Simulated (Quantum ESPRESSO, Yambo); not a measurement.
A series of runs on GaP (F-43m).

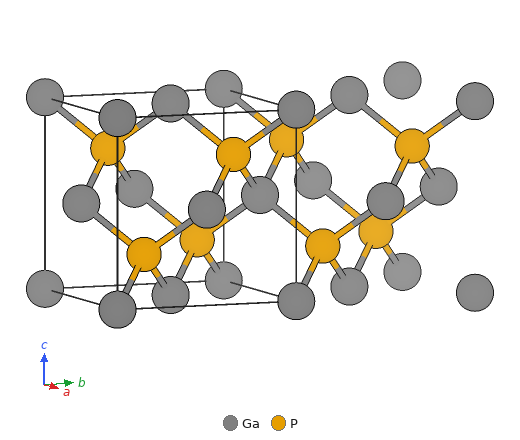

The structure (gallium grey, phosphorus orange). Bonds to atoms that aren't drawn are left out. 1×2×1 conventional cells are drawn. Some periodic images of atoms are drawn too.

```
Ga P
1.0
     0.00000    2.72525    2.72525
     2.72525    0.00000    2.72525
     2.72525    2.72525    0.00000
Ga P
1 1
Direct
  0.00000 0.00000 0.00000
  0.25000 0.25000 0.25000
```

The cell and positions come from the Crystallography Open Database and are kept as given unless a step says otherwise.

G0W0 on PBE (4×4×4 mesh, Godby-Needs plasmon pole) with the screening cutoff raised and the other setting held. Program: Yambo 5.3.0.

```
                             run  1000 × cutoff^(−3/2) (eV^(−3/2))  G0W0 gap (eV)
133 bands, screening to 442.2 eV                            0.1075          2.286
133 bands, screening to 353.7 eV                            0.1503          2.285
133 bands, screening to 285.7 eV                            0.2071          2.284
 133 bands, screening to 88.4 eV                             1.203          2.182
```

Fit the values against 1000 × cutoff^(−3/2) by a straight line and predict the withheld run, 133 bands, screening to 142.9 eV (1000 × cutoff^(−3/2) = 0.5854). How good is the prediction?

Least squares: the means are x = 0.417 and y = 2.259 eV; Σ(x − x̄)(y − ȳ) = -0.08052 and Σ(x − x̄)² = 0.829, so the slope is -0.09714.

G0W0: 2.300 −0.0971 x eV, with an r.m.s. residual of 0.003 eV. It predicts 2.243 eV; the run gave 2.266 eV, a miss of +0.023 eV, 22 % of the range of the series. The form is too simple for this series: the cheapest rung is not yet where the law holds.

With all rows in place the slope between neighbours lies between -0.1355 and -0.01457, so the series is no line and its intercept is not to be trusted; the two rows nearest to it give 2.289 eV.

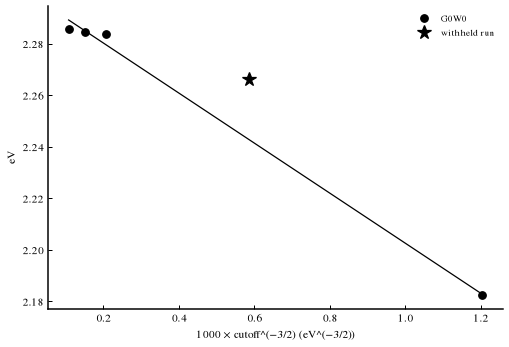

The fit and the withheld run.

Bands and cutoff are coupled, so one setting never gives the basis limit.

Limits: not at the basis limit; no spin-orbit coupling; coarse k mesh.

Measured cost of this study's runs, whether or not they are used above (PBE, GaP, 2 atoms, cutoff 104 Ry), all on 4 MPI ranks of Arm Neoverse V1, shared host:

| program | run | k-mesh | bands | wall time |
| --- | --- | --- | --- | --- |
| Quantum ESPRESSO's pw.x | SCF | 6×6×6 | – | 7.3 s |
| Quantum ESPRESSO's pw.x | states at fixed density | 4×4×4 | 490 | 83 s |

Each time is that of one step. Some steps read the files of earlier runs, which need not all be listed here.

[Paths, hosts, dates, memory and timing lines, banners, echoed tables and standing remarks are left out of the program output.]

[Logs are printed without paths, hosts, clocks, repeated set-up lines and the standing remarks that a program may print on its own settings, such as how far it seeks lower states.]

[Runs of the session that timed out or met a known fault of the program may be left out.]

[Hosts, paths, dates, database ids (printed as entryN), source tags and the programs' standing remarks are cut or masked in the printed files.]

[This study's Quantum ESPRESSO runs used version 7.5.]
